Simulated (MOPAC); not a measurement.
**C4H8 (isobutene): PM6-DH2X**

What is the adiabatic ionisation energy of C4H8 (isobutene) at PM6-DH2X? 

Program for the calculation: MOPAC 23.2.5.

**Experimental background.**

Active Thermochemical Tables quotes, for the gas at 298.15 K: heat of formation -4.2 kcal/mol.

The runs below are set against these values where they give the same quantity.

## (1) The system as given

C4H8 has 12 atoms, charge 0, and is taken as a singlet. As SMILES, `C=C(C)C`. All atoms were displaced at random from a relaxed shape. The run starts from this shape.

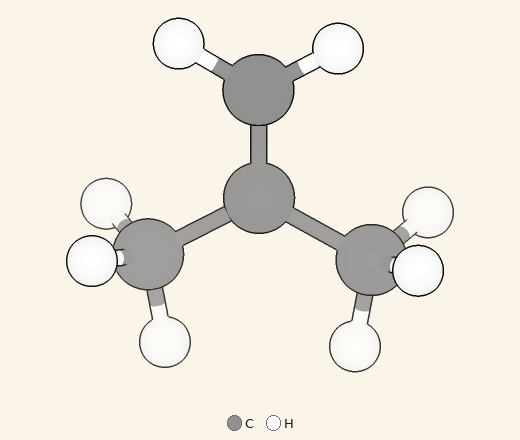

Viewed from a chosen angle; carbon grey, hydrogen white.

## (2) A structure relaxation at PM6-DH2X

Input file mol.mop:

```
PM6-DH2X GRADIENTS EF DISP CYCLES=300 PRECISE GNORM=0.05 AUX(PRECISION=9) THREADS=1
optimise of C4H8
C=C(C)C
C     -0.913050     1.186491    -0.255593
C     -0.094137     0.138154    -0.015700
C      0.182418    -0.293390     1.386369
C      0.517211    -0.607587    -1.159819
H     -1.108146     1.524372    -1.266651
H     -1.356515     1.753477     0.547260
H     -0.739019    -0.597620     1.868409
H      0.629705     0.528081     1.928535
H      0.869819    -1.164313     1.394625
H     -0.259626    -1.066989    -1.794570
H      1.124989     0.048885    -1.782848
H      1.145146    -1.436693    -0.770339
```

Launch:

```
$ mopac mol.mop
```

mol.out (excerpt; [...] marks lines left out):

```text
MOPAC v23.2.5
PM6-DH2X CALCULATION RESULTS
[...]
 *  GNORM      - EXIT WHEN GRADIENT NORM DROPS BELOW 0.050
[...]
           Empirical Formula: C4 H8  =    12 atoms
      MOLECULAR POINT GROUP   :   C2v
[...]
 CYCLE:     1 TIME:   0.000 TIME LEFT:  2.00D  GRAD.:    55.886 HEAT: -3.395349
[...]
 CYCLE:    76 TIME:   0.000 TIME LEFT:  2.00D  GRAD.:     0.037 HEAT: -5.511442
[...]
     SCF FIELD WAS ACHIEVED
[...]
                              SUM =         -5.51144 KCAL/MOL = FINAL HEAT OF FORMATION
          TOTAL ENERGY            =       -598.71800 EV
          ELECTRONIC ENERGY       =      -2217.51005 EV
          CORE-CORE REPULSION     =       1618.79205 EV
          COSMO AREA              =        110.38 SQUARE ANGSTROMS
          COSMO VOLUME            =         96.18 CUBIC ANGSTROMS
          GRADIENT NORM           =          0.03669          =       0.01059 PER ATOM
          IONIZATION POTENTIAL    =          9.617206 EV
          HOMO LUMO ENERGIES (EV) =         -9.617  1.535
          NO. OF FILLED LEVELS    =         12
          MOLECULAR WEIGHT        =         56.1072         POINT GROUP:  C2v
[...]
                             CARTESIAN COORDINATES
   1    C       -0.684620602     1.359302435    -0.252371175
   2    C       -0.100021546     0.179983357    -0.026559450
   3    C        0.093082789    -0.372601109     1.353241818
   4    C        0.412419546    -0.690340439    -1.134019002
   5    H       -0.831894210     1.774322411    -1.235623300
   6    H       -1.060290252     1.999040527     0.528837523
   7    H       -0.386321915    -1.354518458     1.461101515
   8    H       -0.327604147     0.279665880     2.129263963
   9    H        1.159101615    -0.502553045     1.583086021
  10    H       -0.109262954    -1.656549238    -1.153379684
  11    H        0.280881134    -0.232329386    -2.122770804
  12    H        1.483641866    -0.899721306    -1.014434516
[...]
              NET ATOMIC CHARGES AND DIPOLE CONTRIBUTIONS
  ATOM NO.   TYPE          CHARGE      No. of ELECS.   s-Pop       p-Pop
    1          C          -0.488466        4.4885     1.11694     3.37153
    2          C           0.223306        3.7767     1.08204     2.69466
    3          C          -0.523098        4.5231     1.08601     3.43709
    4          C          -0.523109        4.5231     1.08602     3.43709
    5          H           0.161080        0.8389     0.83892
    6          H           0.161081        0.8389     0.83892
    7          H           0.164868        0.8351     0.83513
    8          H           0.164437        0.8356     0.83556
    9          H           0.165301        0.8347     0.83470
   10          H           0.165288        0.8347     0.83471
   11          H           0.164433        0.8356     0.83557
   12          H           0.164881        0.8351     0.83512
 DIPOLE           X         Y         Z       TOTAL
 POINT-CHG.     0.431    -0.868     0.166     0.983
 HYBRID         0.055    -0.110     0.021     0.125
 SUM            0.485    -0.978     0.187     1.108
[...]
 * JOB ENDED NORMALLY *
[...]
```

It took 0.24 s on 1 thread of Arm Neoverse N1, shared host.

Step by step:

| step | energy from the first frame kept (eV) | largest force (eV/Å) |
| --- | --- | --- |
| 0 | 0.0000 | 1.5224 |
| 4 | -0.0507 | 0.5590 |
| 8 | -0.0628 | 0.0607 |
| 12 | -0.0638 | 0.0496 |
| 16 | -0.0643 | 0.0104 |
| 20 | -0.0643 | 0.0030 |
| 24 | -0.0643 | 0.0022 |
| 28 | -0.0643 | 0.0039 |
| 32 | -0.0643 | 0.0025 |
| 36 | -0.0643 | 0.0182 |
| 40 | -0.0658 | 0.1204 |
| 44 | -0.0682 | 0.0619 |
| 48 | -0.0740 | 0.1386 |
| 52 | -0.0777 | 0.0316 |
| 56 | -0.0825 | 0.0407 |
| 60 | -0.0884 | 0.0766 |
| 64 | -0.0907 | 0.0278 |
| 68 | -0.0917 | 0.0133 |
| 72 | -0.0918 | 0.0044 |
| 75 | -0.0918 | 0.0007 |

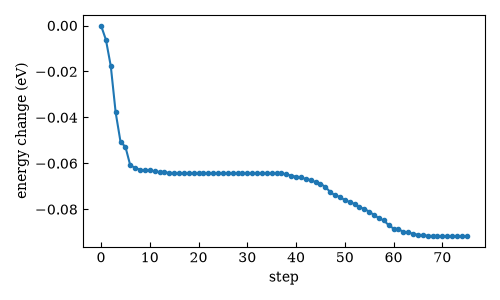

Energy along the run.

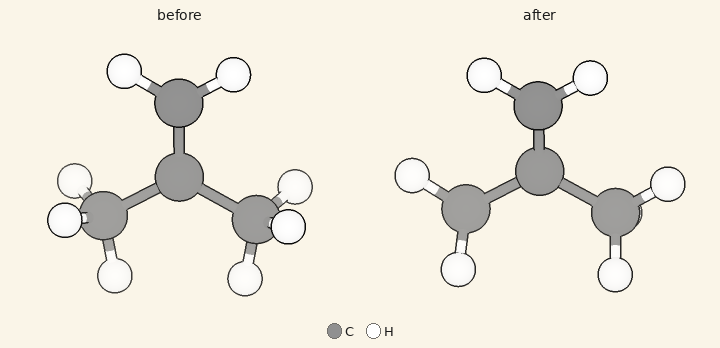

Before and after, at one scale.

After the run. Bond lengths: C1–C2 1.335 Å, C2–C3 1.499 Å, C2–C4 1.499 Å, C1–H5 1.077 Å, C1–H6 1.077 Å, C3–H7 1.098 Å, C3–H8 1.098 Å, C3–H9 1.098 Å, C4–H10 1.098 Å, C4–H11 1.098 Å, C4–H12 1.098 Å. Some angles: C1–C2–C3 122.5°, C1–C2–C4 122.5°, C3–C2–C4 115.0°, C2–C1–H5 123.7°, C2–C1–H6 123.7°, C2–C3–H7 111.3°, C2–C3–H8 112.5°, C2–C3–H9 111.2°, C2–C4–H10 111.2°, C2–C4–H11 112.5°.

[end of part 1 of 2]
